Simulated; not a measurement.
# Atoms in CaC₂

CaC₂ (space group R3̄m, No. 166), a = 3.770 Å and c = 11.558 Å. The picture shows the structure after relaxing cell and atoms with LDA.

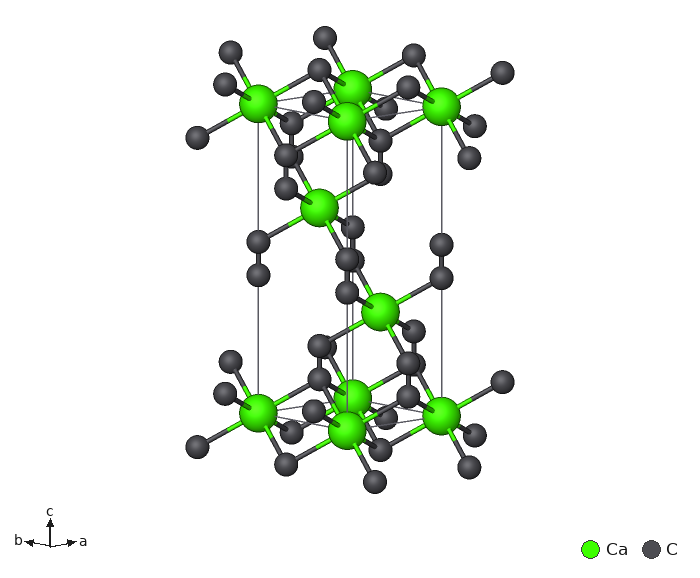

Thin lines mark the conventional cell. Atoms beyond the cell are drawn where they complete the neighbours of those inside.

Around each Ca lie six C, at the corners of a distorted octahedron, 2.54 Å away. The CaC₆ octahedra share edges with one another. Each C is bound to one C and three Ca. The bonds link all atoms into one three-dimensional net.

With 3 formula units in a cell of 142.3 Å³ the density is 2.24 g/cm³. The run says nothing on whether this crystal structure is the stable one.

Run time: 4.2 s on 2 threads of Arm Neoverse V1, shared host (cell relaxation, LDA, CaC2, 3 atoms, k-mesh 9×9×9, cutoff 420 eV).
